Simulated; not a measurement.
## Electronic structure of Fe2As in real space

```yaml
crystal:
  lattice:
    - [3.62700, 0.00000, 0.00000]
    - [0.00000, 3.62700, 0.00000]
    - [0.00000, 0.00000, 11.94600]
  atoms:
    - { symbol: Fe, position: [0.00000, 0.00000, 0.00000] }
    - { symbol: Fe, position: [0.00000, 0.00000, 0.50000] }
    - { symbol: Fe, position: [0.50000, 0.50000, 0.00000] }
    - { symbol: Fe, position: [0.50000, 0.50000, 0.50000] }
    - { symbol: Fe, position: [0.00000, 0.50000, 0.16500] }
    - { symbol: Fe, position: [0.00000, 0.50000, 0.66500] }
    - { symbol: Fe, position: [0.50000, 0.00000, 0.33500] }
    - { symbol: Fe, position: [0.50000, 0.00000, 0.83500] }
    - { symbol: As, position: [0.00000, 0.50000, 0.36750] }
    - { symbol: As, position: [0.00000, 0.50000, 0.86750] }
    - { symbol: As, position: [0.50000, 0.00000, 0.13250] }
    - { symbol: As, position: [0.50000, 0.00000, 0.63250] }
```

Space group P4/nmm; computed pressure about −11 GPa in this cell; spin-polarised.

Theory: DFT PBEsol, scalar-relativistic, plane waves, PAW.

The density is the valence pseudo-density of a PAW calculation; it isn't the true density close to the nuclei.

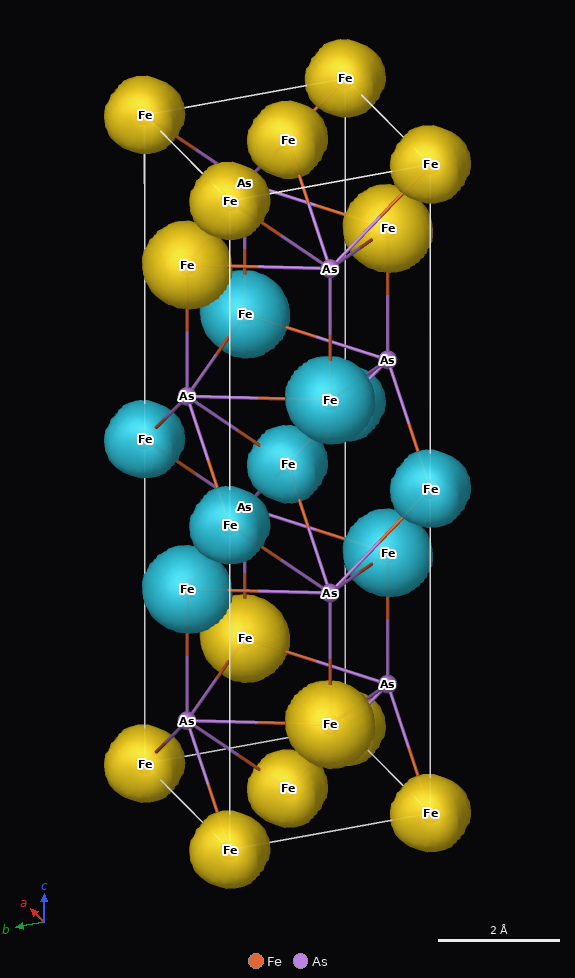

Figure 1. Isosurfaces of the magnetisation density (up minus down) at +0.3 (yellow) and −0.3 e/Å³ (cyan), seen at an oblique angle. Sticks mark near contacts.

Describe the spin distribution.

The spin density sits on Fe: +2.2 μB (×2), +1.3 μB (×2), −1.3 μB (×2) and −2.2 μB (×2) in one cell of 12 atoms: antiferromagnetic in this solution, which needn't be the ground state, with nearest magnetic neighbours parallel and the sign changing further off. The cell of the calculation (12 atoms) carries 0.0 μB of net spin moment.

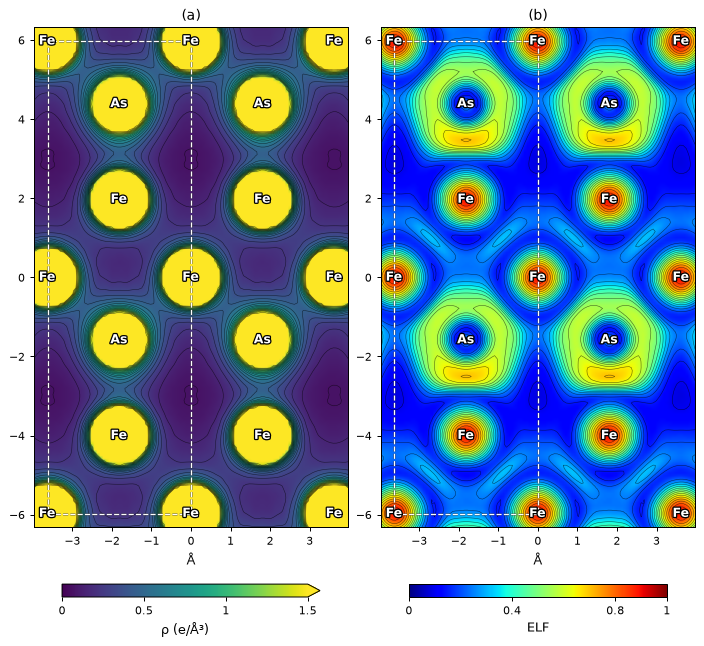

Figure 2. (a) valence electron density; (b) electron localisation function on the (010) plane of the conventional cell.

Describe what can be read from this map.

- Atoms in the plane: Fe and As.
- Fe–As (2.41 Å): the density is about 0.46 e/Å³ at the midpoint; the ELF is about 0.40 at the midpoint.
- Between the atoms the lowest density in this plane is 0.07 e/Å³.
- The features right at Fe lie inside the PAW spheres, where the map follows smoothed inner orbitals and isn't to be read closely.

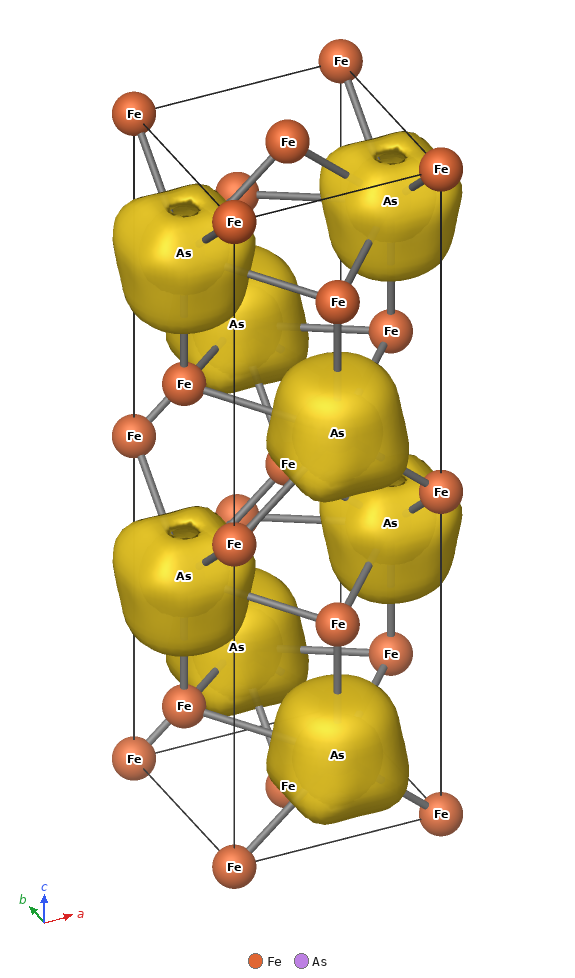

Figure 3. Isosurface of the electron localisation function at 0.55 (yellow), seen at an oblique angle. Only the valence region is drawn (cores and ρ < 0.01 e/Å³ removed). Sticks mark near contacts.

What do the ELF domains correspond to?

The ELF exceeds this value in four regions wrapped around As (the valence shell of each), counted in one cell of 12 atoms. Any copies at cell faces, edges or corners count once. Profiles from the grid: Fe–As (2.59 Å): the ELF is about 0.40 at the midpoint.

Does the calculation make it a metal, or give it a gap?

It is metallic or semimetallic at this level of theory: no gap opens.

The PBEsol single point behind this (12 atoms in its input) needed 4.3 min of wall time on 4 threads of Intel Xeon 6975P-C (Granite Rapids), with a peak memory of 4 GiB. Command: `dft run input.yaml --threads 4 --pin off --max-ram 10240MiB --backend cpu --events-out ev --progress --plain --runs-dir out`. The host was shared with other jobs. The program was a development build.
